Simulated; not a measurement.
# MnSi (P2_13): from the listed cell to zero pressure, part 2 of 4

Aim: the volume at which the pressure of MnSi (P2_13) vanishes.

DFT r²SCAN, scalar-relativistic, plane waves, PAW. The steps go on from the part before.

## Step 3: Another level, run 2

The COD entry's cell or inner coordinates are ideal or old and differ from later refinements, so a difference from it is no clean test against experiment.

Contents of input.yaml:

```yaml
crystal:
  lattice:
    - [4.5176865505, 0.0, 0.0]
    - [0.0, 4.5176865505, 0.0]
    - [0.0, 0.0, 4.5176865505]
  atoms:
    - { symbol: Mn, position: [0.1364919281, 0.1364919281, 0.1364919281], spin: 3.5 }
    - { symbol: Mn, position: [0.3635080719, 0.8635080719, 0.6364919281], spin: 3.5 }
    - { symbol: Mn, position: [0.6364919281, 0.3635080719, 0.8635080719], spin: 3.5 }
    - { symbol: Mn, position: [0.8635080719, 0.6364919281, 0.3635080719], spin: 3.5 }
    - { symbol: Si, position: [0.8453897747, 0.8453897747, 0.8453897747] }
    - { symbol: Si, position: [0.6546102253, 0.1546102253, 0.3453897747] }
    - { symbol: Si, position: [0.3453897747, 0.6546102253, 0.1546102253] }
    - { symbol: Si, position: [0.1546102253, 0.3453897747, 0.6546102253] }
basis:
  ecutwfc: 500
  ecutrho_ratio: 4
kpoints:
  mp_grid: { grid: [8, 8, 8] }
hamiltonian:
  xc: r2scan
scf:
  occupations: { method: gaussian, width: 0.05 }
output:
  forces: true
  stress: true
  eigenvalues: true
  populations: true
magnetization:
  spin_polarized: true
relax:
  f_tol: 0.02
  max_steps: 40
```

Started as:

```sh
> dft run input.yaml --threads 4 --pin off --max-ram 10240MiB --backend cpu --events-out ev --progress --plain --runs-dir out
```

What it wrote:

```text
Warning: output.stress: scf.convergence.dr2_threshold = 1e-7 eV (the SCF's general default) is looser than the 8e-10 eV advised for a printed stress (1e-10 eV for each atom of the cell: 8). What an SCF threshold leaves in a stress goes as its square root, and in the free energy as the threshold itself, and one threshold admits the most on a small cell: of the crystals measured, under no hybrid functional and no lock of the moments, on runs that ended without the residual-converged pass, on stresses that held no estimate of that error, the worst erred by over 100 MPa in a component at 1e-7 eV an atom and by under 5 at 1e-10. Every solve of this run answers to scf.convergence.dr2_threshold, and the tensor of one is reported: a single SCF on the reported geometry and on this run's grids (its basis.xc_grid and basis.ecutrho_ratio typed), with scf.convergence.dr2_threshold at 8e-10 eV or tighter, prints it and tightens no other solve. Else set scf.convergence.dr2_threshold to 8e-10 eV or tighter. The threshold is an SCF's pass mark: one that does not reach it within its budget of iterations ends unconverged, or closes short of it on a stop that the run arms, and scf.convergence.dr2_threshold's page says what that costs each kind of run
Warning: RAYON_NUM_THREADS=4 ignored (pool sized by the plan → 4); use --threads N
Engine: dft, aarch64-unknown-linux-gnu
Pseudopotentials: kind: paw
Pseudopotential: Mn, paw, valence charge 15, recommended cutoff 500 eV (meta_gga), Mn.paw
Pseudopotential: Si, paw, valence charge 4, recommended cutoff 500 eV (meta_gga), Si.paw
Functional definition: r2SCAN
  parameter k0 = 0.174
  parameter k1 = 0.065
  parameter a1 = 4.9479
  exchange = r2scan_x(k0 = k0, k1 = k1, a1 = a1)
  correlation = r2scan_c
Crystal: 8 atoms, lattice volume = 92.204 Å³
Basis set: ecut = 500 eV, 2325 PW (Γ), exchange–correlation on 144×144×144 points (64 copies of the dense FFT grid, shifted against one another)
Bands: 54, of which v1, the nominal top of the filled ones, is band 38 counted from 1 (37 counted from 0)
Symmetry: 12 space group operations
Space group: P213 (ITA 198), of the structure as read, at distance tolerance 4.5e-5 Å
Magnetic group: BNS 198.9 (UNI 1511), of the structure as read, at distance tolerance 4.5e-5 Å
k-points: 45 of 512 (time reversal used)
Non-local potential: Mn, projectors of the file, l = 0: 3, l = 1: 2, l = 2: 3, l = 3: 1
Non-local potential: Si, projectors of the file, l = 0: 2, l = 1: 2, l = 2: 2
PAW form: soft (Blöchl's): semilocal exchange-correlation on the pseudo side does not see the compensation charge
PAW frozen core: Mn, regenerated for the run's functional (the file was generated under x = pbe(κ = 0.804, μ = 0.2195149727645171), c = pbe(β = 0.06672455060314922))
PAW frozen core: Si, regenerated for the run's functional (the file was generated under x = pbe(κ = 0.804, μ = 0.2195149727645171), c = pbe(β = 0.06672455060314922))
PAW one-centre angular grid: Mn, 590 points (default); XC on 160 Gauss nodes
PAW one-centre angular grid: Si, 302 points (default); XC on 160 Gauss nodes
Initial density: superposition of atomic densities (chi_scale 0.1, normalization cell)
Starting moments: Σ|m| = 14 μB on 4 of 8 sites
Initial wavefunctions: pseudopotential atomic-orbital guess
Functional: x = r2scan, c = r2scan; τ floored in thin density (d = 2e-4 eV/Å³)
SCF iter   1: F=—  HF=-18169.848991 eV  |F-HF|=—  |Δ(HF+E_count)|=         —  Δρ=7.44e-2 (↑7.44e-2 ↓2.97e-2)  dr2=4.71e0  dr2_τ=6.60e-2  dr2_m=1.35e0  M=9.823 μB ∫|m|=11.847 μB  β_m=1.00  ethr=3.10e-3  ⟨swp⟩=7.3  Hψ=19736  notcnv=0  defer=7
Mixer restart at iter 1: flushing history
preconditioner: auto → Kerker (q_TF=auto, 2.642 Å⁻¹)  [metal: Δε(μ)=0.003 eV  Ē_g=8.872 eV  σ=0.050 eV  W_gap=0.03  n_scr=26 (ndim 8)  ℏωp=25.7 eV  f_vac=0.000  D(μ)=3.42/eV (n_scr^D=26)]
spin=Collinear: Kerker preconditioning applied to the charge; magnetization (m = ρ↑ − ρ↓) channel mixes plain (no charge-response kernel on spin).
SCF iter   2: F=—  HF=-18169.353905 eV  |F-HF|=—  |Δ(HF+E_count)|=   4.95e-1  Δρ=1.89e-2 (↑1.48e-2 ↓1.89e-2)  dr2=8.37e-1  dr2_τ=8.40e-3  dr2_m=2.93e-2  M=9.328 μB ∫|m|=12.059 μB  β_m=1.00  ethr=3.10e-3  ⟨swp⟩=3.0  Hψ=9958  notcnv=0  defer=484  κ⁻¹=1.0e0(r=1)
SCF iter   3: F=—  HF=-18171.194026 eV  |F-HF|=—  |Δ(HF+E_count)|=    1.84e0  Δρ=1.53e-2 (↑1.22e-2 ↓1.53e-2)  dr2=7.68e-1  dr2_τ=1.65e-3  dr2_m=1.12e-2  M=9.039 μB ∫|m|=11.885 μB  β_m=1.00  ethr=1.10e-3  ⟨swp⟩=2.0  Hψ=5822  notcnv=0  defer=484  κ⁻¹=6.3e-2(r=2)
SCF iter   4: F=—  HF=-18172.077736 eV  |F-HF|=—  |Δ(HF+E_count)|=   8.84e-1  Δρ=1.46e-2 (↑1.10e-2 ↓1.46e-2)  dr2=7.21e-1  dr2_τ=1.38e-3  dr2_m=1.29e-2  M=8.916 μB ∫|m|=11.719 μB  β_m=1.00  ethr=1.01e-3  ⟨swp⟩=2.0  Hψ=5791  notcnv=0  defer=484  κ⁻¹=8.1e-4(r=3)
SCF iter   5: F=—  HF=-18174.676311 eV  |F-HF|=—  |Δ(HF+E_count)|=    2.60e0  Δρ=6.29e-3 (↑5.60e-3 ↓6.29e-3)  dr2=1.45e-1  dr2_τ=1.73e-3  dr2_m=1.38e-3  M=8.172 μB ∫|m|=10.368 μB  β_m=1.00  ethr=9.49e-4  ⟨swp⟩=3.0  Hψ=8982  notcnv=0  defer=484  κ⁻¹=7.7e-5(r=4)
SCF iter   6: F=—  HF=-18174.786853 eV  |F-HF|=—  |Δ(HF+E_count)|=         —  Δρ=7.49e-3 (↑7.49e-3 ↓3.20e-3)  dr2=2.45e-2  dr2_τ=5.49e-4  dr2_m=1.72e-2  M=8.032 μB ∫|m|=10.000 μB  β_m=1.00  ethr=1.91e-4  ⟨swp⟩=2.6  Hψ=9586  notcnv=0  defer=506
Mixer restart at iter 6: flushing history
SCF iter   7: F=—  HF=-18174.806222 eV  |F-HF|=—  |Δ(HF+E_count)|=   1.94e-2  Δρ=3.21e-3 (↑3.21e-3 ↓2.38e-3)  dr2=1.49e-2  dr2_τ=2.91e-4  dr2_m=3.34e-4  M=8.014 μB ∫|m|=9.952 μB  β_m=1.00  ethr=3.22e-5  ⟨swp⟩=2.5  Hψ=7053  notcnv=0  defer=506  κ⁻¹=1.0e0(r=1)
SCF iter   8: F=—  HF=-18174.837761 eV  |F-HF|=—  |Δ(HF+E_count)|=   3.15e-2  Δρ=2.06e-3 (↑2.06e-3 ↓1.77e-3)  dr2=7.56e-3  dr2_τ=1.37e-4  dr2_m=2.58e-5  M=8.005 μB ∫|m|=9.926 μB  β_m=1.00  ethr=1.95e-5  ⟨swp⟩=2.9  Hψ=8810  notcnv=0  defer=506  κ⁻¹=7.7e-2(r=2)
SCF iter   9: F=—  HF=-18174.863552 eV  |F-HF|=—  |Δ(HF+E_count)|=   2.58e-2  Δρ=8.14e-4 (↑5.16e-4 ↓8.14e-4)  dr2=1.58e-3  dr2_τ=9.20e-6  dr2_m=3.97e-5  M=7.996 μB ∫|m|=9.903 μB  β_m=1.00  ethr=9.94e-6  ⟨swp⟩=2.0  Hψ=9034  notcnv=0  defer=506  κ⁻¹=2.8e-3(r=3)
SCF iter  10: F=—  HF=-18174.863371 eV  |F-HF|=—  |Δ(HF+E_count)|=   1.81e-4  Δρ=3.17e-4 (↑3.17e-4 ↓2.85e-4)  dr2=5.72e-5  dr2_τ=2.19e-6  dr2_m=5.36e-5  M=8.003 μB ∫|m|=9.929 μB  β_m=1.00  ethr=2.07e-6  ⟨swp⟩=2.0  Hψ=8204  notcnv=0  defer=506  κ⁻¹=6.3e-4(r=4)
SCF iter  11: F=—  HF=-18174.863557 eV  |F-HF|=—  |Δ(HF+E_count)|=   1.86e-4  Δρ=1.27e-4 (↑9.90e-5 ↓1.27e-4)  dr2=2.06e-5  dr2_τ=2.52e-7  dr2_m=1.57e-6  M=8.000 μB ∫|m|=9.919 μB  β_m=1.00  ethr=7.52e-8  ⟨swp⟩=2.0  Hψ=8283  notcnv=0  defer=506  κ⁻¹=1.3e-4(r=5)
SCF iter  12: F=—  HF=-18174.863581 eV  |F-HF|=—  |Δ(HF+E_count)|=   2.39e-5  Δρ=7.76e-5 (↑7.11e-5 ↓7.76e-5)  dr2=1.14e-5  dr2_τ=8.77e-8  dr2_m=7.50e-8  M=8.000 μB ∫|m|=9.916 μB  β_m=1.00  ethr=2.71e-8  ⟨swp⟩=2.3  Hψ=7032  notcnv=0  defer=506  κ⁻¹=5.9e-5(r=6)
SCF iter  13: F=-18174.863607 eV  HF=-18174.863606 eV  |F-HF|=1.15e-6  |Δ(HF+E_count)|=   2.53e-5  Δρ=2.21e-5 (↑2.21e-5 ↓1.97e-5)  dr2=1.25e-6  dr2_τ=6.14e-9  dr2_m=5.72e-8  M=7.999 μB ∫|m|=9.913 μB  ethr=1.32e-8  ⟨swp⟩=8.1  Hψ=23568  notcnv=0
SCF 1 converged in 13 iterations: F = -18174.863607 eV  dr2 = 1.25e-6
relax step   1: F+E_penalty+E_count = -18174.86360715 eV  Δ(F+E_penalty+E_count) = +0.000e0 eV  max|allowed force component| = 2.373e-1 eV/Å  Δτ_max = 0.0000 Å  (13 SCF iters, dr2 threshold 1.00e-5 eV, accepted)
[... 14 lines left out ...]
relax step   2: F+E_penalty+E_count = -18174.87987106 eV  Δ(F+E_penalty+E_count) = -1.626e-2 eV  max|allowed force component| = 1.096e-1 eV/Å  Δτ_max = 0.0136 Å  (7 SCF iters, dr2 threshold 3.52e-6 eV, accepted)
[... 11 lines left out ...]
relax step   3: F+E_penalty+E_count = -18174.88438172 eV  Δ(F+E_penalty+E_count) = -4.511e-3 eV  max|allowed force component| = 1.997e-3 eV/Å  Δτ_max = 0.0117 Å  (8 SCF iters, dr2 threshold 7.51e-7 eV, accepted)
[... 6 lines left out ...]
relax step   4: F+E_penalty+E_count = -18174.88438173 eV  Δ(F+E_penalty+E_count) = -1.045e-8 eV  max|allowed force component| = 1.997e-3 eV/Å  Δτ_max = 0.0000 Å  (2 SCF iters, accepted)
iter 1 solved again at ethr=2.15e-11 eV; its pass at ethr=3.10e-3 eV (dr2=1.63e-8 eV) is discarded
SCF iter   1: F=—  HF=-18174.884382 eV  |F-HF|=—  |Δ(HF+E_count)|=         —  Δρ=4.20e-6 (↑3.94e-6 ↓4.20e-6)  dr2=2.20e-8  dr2_τ=8.33e-10  dr2_m=1.75e-10  M=8.035 μB ∫|m|=9.965 μB  β_m=1.00  ethr=2.15e-11  ⟨swp⟩=2.0  Hψ=15585  notcnv=0
spin=Collinear: Kerker preconditioning applied to the charge; magnetization (m = ρ↑ − ρ↓) channel mixes plain (no charge-response kernel on spin).
SCF iter   2: F=-18174.884382 eV  HF=-18174.884382 eV  |F-HF|=7.17e-10  |Δ(HF+E_count)|=   1.71e-8  Δρ=3.86e-6 (↑2.85e-6 ↓3.86e-6)  dr2=2.03e-8  dr2_τ=5.06e-10  dr2_m=4.37e-10  M=8.035 μB ∫|m|=9.965 μB  ethr=2.15e-11  ⟨swp⟩=2.0  Hψ=13479  notcnv=0
SCF 5 converged in 2 iterations: F = -18174.884382 eV  dr2 = 2.03e-8
an SCF from ferrimagnetic starting moments (-3.50, 3.50, 3.50, 3.50, 0.00, 0.00, 0.00, 0.00 Bohr magnetons, atom by atom) was not made, so that it is not known whether that order lies lower: the deck asks for what bars it, or types moments that do (magnetization.spin_polarized, in the input reference, names some of the keys), or the run goes by scf.lower_state_search: light, the default, which as a rule tries one only behind a close that has lost an order of both signs, or on which an open d or half-filled 4f shell of a PAW file has lost a moment that was set nearer to Hund's than to what is left; or, under a Hubbard U, one that names an f shell that the input leaves bare beside given moments, or a larger moment for a shell of low spin that is given one. standard, with a start from the atoms, tries one behind each close (in a relaxation, ahead of its steps or at their end). To set out from that order, type those moments (crystal.atoms[].spin; where shells were raised to Hund's moment, beside crystal.symmetry.detect: false) under scf.lower_state_search: light. The bands of the close that named these starting moments, or of the one ahead of a search that led to it (under cold or Methfessel-Paxton smearing those of the Gaussian ahead of it) read a cost of +835.82 meV for the turn to them, carried on from a small turn (+835.82 by the pairs of d shells alone)
SCF converged after 2 iterations
Stability not checked: this state was not tested for a lower state beside it, because the mixer in use, unlike msr1, does not test its closes by its own steps (another_mixer; see scf.mixing.algorithm and scf.lower_state_search)
Magnetization: 8.0346 μB (42.0173 up, 33.9827 down)
Absolute magnetization: 9.9651 μB (∫|ρ↑−ρ↓|, with the PAW one-centre terms)
Spin contamination: 0.3884 ħ² per cell (⟨S²⟩ above its minimum at these occupations)
Per-site moments (μB) at R_I (Å): [(2.1480665789786046, 0.9492631836005232), (2.148066578978605, 0.949263183600523), (2.1480665789786038, 0.949263183600523), (2.1480665789786064, 0.949263183600523), (-0.11965406359463798, 0.9492631836005232), (-0.11965406359463783, 0.949263183600523), (-0.11965406359463786, 0.949263183600523), (-0.11965406359463794, 0.949263183600523)]
Free energy (F): -18174.884382 eV
Harris-Foulkes:  -18174.884382 eV  (|F-HF|=7.17e-10)
Internal energy: -18174.881423 eV  (E = F + TS)
E sigma→0 (E₀):  -18174.882902 eV
Entropy (-TS):   -0.002959 eV (-0.370 meV/atom)
Fermi energy:    16.219865 eV
--- Per-component energies (eV) ---
  E_band       = -792.795501
  E_kinetic    = 1418.694052
  E_local      = -8535.990007  (includes V_loc(G=0)·N_el)
  E_nonlocal   = 1062.403354
  E_hartree    = 3672.915486
  E_xc         = -660.937019
  E_vxc        = -870.836222  (∫ρ·V_xc dr)
  E_paw        = -7317.806767  (= ΣΔE_a)
  E_vpaw       = -1267.155242  (= ΣTr[D̂ρ^β])
  E_aug_tail   = -0.000000  (compensation charges beyond the density's cutoff)
  E_vtau       = 54.272820  (kinetic-family band-sum trace: ∫τ·v_τ [+ j·A + Jᵃ·Aᵃ] dr)
  E_ewald      = -7812.722617
  E_core_change = -1.437904  (= ΣΔE_core)
  E_smearing   = -0.002959  (= −TS)
  E_closure    = -0.000000  (closes the sum)
  Σ components = -18174.884382   (vs F -18174.884382, Δ=0.00e0)
--- Forces (eV/Å), atoms counted from 1 ---
  atom   1  Mn     0.00199575     0.00199575     0.00199575
  atom   2  Mn    -0.00199575    -0.00199575     0.00199575
  atom   3  Mn     0.00199575    -0.00199575    -0.00199575
  atom   4  Mn    -0.00199575     0.00199575    -0.00199575
  atom   5  Si    -0.00117278    -0.00117278    -0.00117278
  atom   6  Si     0.00117278     0.00117278    -0.00117278
  atom   7  Si    -0.00117278     0.00117278     0.00117278
  atom   8  Si     0.00117278    -0.00117278     0.00117278
  max |Σ_I F_I| component: 5.90e-17 eV/Å
--- Stress (GPa, compression-positive) ---
        5.140566      -0.000000       0.000000
       -0.000000       5.140566      -0.000000
        0.000000      -0.000000       5.140566
  P = ⅓ Tr σ = 5.1406 GPa (51.406 kbar)
--- Band table (eV; the first three rows and the last of 90) ---
  k-point 0 ↑: bands = ["-67.3254", "-67.2992", "-67.2992", "-67.2992", "-34.8689", "-34.8689", "-34.8689", "-34.8521", "-34.8521", "-34.8521", "-34.7819", "-34.7819", "-34.7760", "-34.7467", "-34.7467", "-34.7467", "2.5195", "7.8057", "7.8057", "7.8057", "10.7068", "10.7068", "10.7068", "11.9605", "11.9605", "11.9605", "12.4550", "12.7572", "12.7572", "13.0382", "13.0382", "13.0382", "13.6625", "13.6625", "13.6625", "15.0227", "15.0227", "15.0227", "15.0509", "15.0509", "16.1157", "16.1157", "16.1157", "18.9529", "18.9529", "18.9529", "19.5468", "19.5468", "20.1225", "20.1225", "20.1225", "21.7920", "23.0076", "23.0076"]
[... 3 lines left out ...]
--- Relaxed structure (4 steps of the walk, 4 accepted, 0 SCFs on fresh bases) ---
  F+E_penalty+E_count = -18174.88438173 eV   max|allowed force component| = 1.997e-3 eV/Å
  atoms:
    - { symbol: Mn, position: [0.13972161542178754, 0.13972161542178754, 0.13972161542178754] }
    - { symbol: Mn, position: [0.36027838457821243, 0.8602783845782125, 0.6397216154217875] }
    - { symbol: Mn, position: [0.6397216154217875, 0.36027838457821243, 0.8602783845782125] }
    - { symbol: Mn, position: [0.8602783845782125, 0.6397216154217875, 0.36027838457821243] }
    - { symbol: Si, position: [0.8456277523244241, 0.8456277523244241, 0.8456277523244241] }
    - { symbol: Si, position: [0.6543722476755758, 0.15437224767557584, 0.34562775232442405] }
    - { symbol: Si, position: [0.34562775232442405, 0.6543722476755758, 0.15437224767557584] }
    - { symbol: Si, position: [0.15437224767557584, 0.34562775232442405, 0.6543722476755758] }
--- Löwdin populations: 8 sites ---
  site symbol       q [e]    m [muB]
     0     Mn     14.5976     2.3105
     1     Mn     14.5976     2.3105
     2     Mn     14.5976     2.3105
     3     Mn     14.5976     2.3105
     4     Si      4.1546    -0.2701
     5     Si      4.1546    -0.2701
     6     Si      4.1546    -0.2701
     7     Si      4.1546    -0.2701
  spilling = 0.013037 (of n_electrons = 76.000000)
```

It took 2.5 min on 4 threads of Arm Neoverse V1, shared host; peak memory 1 GiB.

Step by step:

| step | energy from step 1 (meV/atom) | largest force component (eV/Å) |
| --- | --- | --- |
| 1 | 0.0 | 0.237 |
| 2 | -2.0 | 0.110 |
| 3 | -2.6 | 0.002 |
| 4 | -2.6 | 0.002 |

Step 1 is the start. The run keeps the 12 symmetry operations that it found, so it can't reach a distortion that breaks them.

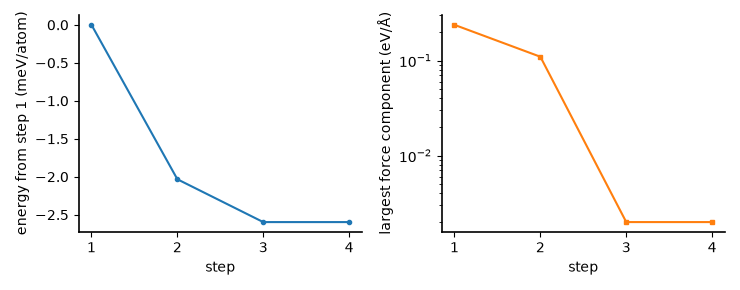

Energy and largest force along the relaxation.

Read off: volume 11.525 Å³/atom, pressure 5.14 GPa, no gap, moments in the atoms' spheres Mn 2.15; Si -0.12 μB.

[end of part 2 of 4]
